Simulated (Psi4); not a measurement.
**PH3 (phosphine) at TPSSh/aug-cc-pVTZ**

Aim: the energy change on altering one bond length of PH3 (phosphine) at TPSSh/aug-cc-pVTZ, from 2 runs. 

Program for the calculation: Psi4 1.11.

4 further runs of the same task are left out: 1 that didn't finish, 3 set aside as unsound or not needed.

**Experimental background.**

NIST CCCBDB quotes, for the gas: dipole moment 0.58 D.

The results are compared with them further down.

## Step 1: Starting point

PH3: 4 atoms, total charge 0, spin state singlet. SMILES: `P`. The coordinates come from a PBE0-D4/def2-TZVP relaxation.

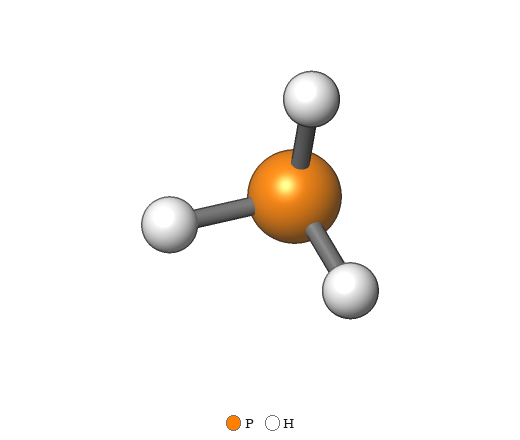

Viewed from a chosen angle; phosphorus orange, hydrogen white.

## Step 2: Energy and gradient at TPSSh/aug-cc-pVTZ

File calc.inp:

```
memory 1600 mb

molecule system {
  P      0.346000    -0.326500    -0.332800
  H      0.630900    -0.034000     1.027000
  H     -1.005500    -0.663000    -0.057200
  H      0.028700     1.023500    -0.636900
  units angstrom
  symmetry c1
}

set globals {
  basis aug-cc-pVTZ
  puream true
  e_convergence 1e-09
  d_convergence 1e-08
  scf_type pk
  dft_radial_points 99
  dft_spherical_points 590
}

E, wfn = gradient("tpssh", return_wfn=True)
```

Run with:

```bash
$ psi4 -n 1 calc.inp calc.out
```

calc.out:

```text
[...]
  Running in c1 symmetry.
[...]
  Nuclear repulsion =   17.542621841641523
[...]
  Multiplicity = 1
[...]
  Nalpha       = 9
  Nbeta        = 9
[...]
    Number of basis functions: 119
[...]
   @RKS iter   1:  -343.12093656610159   -2.38550e-01   2.92651e-03 DIIS/ADIIS
[...]
   @RKS iter   8:  -343.17896723047687   -8.29914e-12   5.02202e-09 DIIS
[...]
    Orbital Energies [Eh]
    ---------------------
    Doubly Occupied:
       1A    -76.948822     2A     -6.487551     3A     -4.637436
       4A     -4.637436     5A     -4.632968     6A     -0.628335
       7A     -0.374005     8A     -0.373972     9A     -0.268428
[...]
  @RKS Final Energy:  -343.17896723047687
   => Energetics <=
    Nuclear Repulsion Energy =             17.5426218416415232
    One-Electron Energy =                -508.4945687980422235
    Two-Electron Energy =                 169.7500938551980596
    DFT Exchange-Correlation Energy =     -21.9771141292742449
    Empirical Dispersion Energy =           0.0000000000000000
    VV10 Nonlocal Energy =                  0.0000000000000000
    Total Energy =                       -343.1789672304769283
[...]
 Multipole Moments:
 ------------------------------------------------------------------------------------
     Multipole            Electronic (a.u.)      Nuclear  (a.u.)        Total (a.u.)
 ------------------------------------------------------------------------------------
 L = 1.  Multiply by 2.5417464519 to convert [e a0] to [Debye]
 Dipole X            :          1.0688035           -1.2197313           -0.1509278
 Dipole Y            :         -1.0086095            1.1510724            0.1424629
 Dipole Z            :         -1.0282491            1.1733711            0.1451221
 Magnitude           :                                                    0.2532495
[...]
  -Total Gradient:
     Atom            X                  Y                   Z
    ------   -----------------  -----------------  -----------------
       1        0.000745255983    -0.000691969427    -0.000740060838
       2       -0.000371943286     0.000256100450     0.000108429360
       3       -0.000110920883     0.000348584031     0.000277411763
       4       -0.000262614075     0.000087495419     0.000354900870
[...]
```

Run time: 76 s. Hardware: 1 thread of Intel Xeon Platinum 8375C at 2.90GHz (Ice Lake), shared host; peak memory 0.9 GiB.

## Step 3: The distorted shape: a single-point energy at TPSSh/aug-cc-pVTZ

File job.in:

```
memory 1600 mb

molecule m {
  0 1
  P      0.504648    -1.001493    -0.180752
  H      0.789548    -0.708993     1.179048
  H     -0.846852    -1.337993     0.094848
  H      0.028700     1.023500    -0.636900
  units angstrom
  symmetry c1
}

set {
  basis aug-cc-pVTZ
  puream true
  e_convergence 1e-09
  d_convergence 1e-08
  scf_type pk
  dft_radial_points 99
  dft_spherical_points 590
}

result, w = energy("tpssh", return_wfn=True)
```

Run with:

```bash
$ psi4 -n 1 job.in job.out
```

job.out:

```text
[...]
  Running in c1 symmetry.
[...]
  Nuclear repulsion =   15.569137306333705
[...]
  Multiplicity = 1
[...]
  Nalpha       = 9
  Nbeta        = 9
[...]
    Number of basis functions: 119
[...]
   @RKS iter   1:  -343.02959125873014   -2.97123e-01   3.01119e-03 ADIIS/DIIS
[...]
   @RKS iter  10:  -343.10527763320357   -5.74119e-12   3.71575e-09 DIIS
[...]
    Orbital Energies [Eh]
    ---------------------
    Doubly Occupied:
       1A    -76.984936     2A     -6.517769     3A     -4.669367
       4A     -4.666777     5A     -4.663140     6A     -0.616882
       7A     -0.384345     8A     -0.316946     9A     -0.271991
[...]
  @RKS Final Energy:  -343.10527763320357
   => Energetics <=
    Nuclear Repulsion Energy =             15.5691373063337046
    One-Electron Energy =                -504.2721761728422507
    Two-Electron Energy =                 167.4597148592721965
    DFT Exchange-Correlation Energy =     -21.8619536259672103
    Empirical Dispersion Energy =           0.0000000000000000
    VV10 Nonlocal Energy =                  0.0000000000000000
    Total Energy =                       -343.1052776332035705
[...]
 Multipole Moments:
 ------------------------------------------------------------------------------------
     Multipole            Electronic (a.u.)      Nuclear  (a.u.)        Total (a.u.)
 ------------------------------------------------------------------------------------
 L = 1.  Multiply by 2.5417464519 to convert [e a0] to [Debye]
 Dipole X            :          1.2733133           -1.3595593           -0.0862460
 Dipole Y            :         -1.9493365            1.7459926           -0.2033439
 Dipole Z            :         -0.7912582            1.0393602            0.2481020
 Magnitude           :                                                    0.3321773
[...]
```

It took 66 s on 1 thread of Intel Xeon Platinum 8375C at 2.90GHz (Ice Lake), shared host; peak memory 0.9 GiB.

## Step 4: Summary of results

Level: TPSSh/aug-cc-pVTZ.

| quantity | value |
| --- | --- |
| first shape: total energy | -343.17897 Eh |
| first shape: dipole moment | 0.64 D |
| first shape: HOMO energy | -7.30 eV |
| first shape: LUMO energy | -0.32 eV |
| first shape: HOMO–LUMO gap | 6.98 eV |
| first shape: largest force on an atom | 0.065 eV/Å |
| distorted shape: total energy | -343.10528 Eh |
| distorted shape: dipole moment | 0.84 D |
| distorted shape: HOMO energy | -7.40 eV |
| distorted shape: LUMO energy | -2.68 eV |
| distorted shape: HOMO–LUMO gap | 4.72 eV |
| energy change with the P1–H4 bond stretched from 1.420 to 2.130 Å | 2.005 eV |

In words: With the P1–H4 bond stretched from 1.420 to 2.130 Å the energy rises by 2.01 eV (193 kJ/mol). The first shape isn't relaxed at this level, so the change isn't measured from a minimum. Experiment gives 0.58 D for the dipole moment (NIST CCCBDB), so the computed value is 0.06 D (11 %) too high.
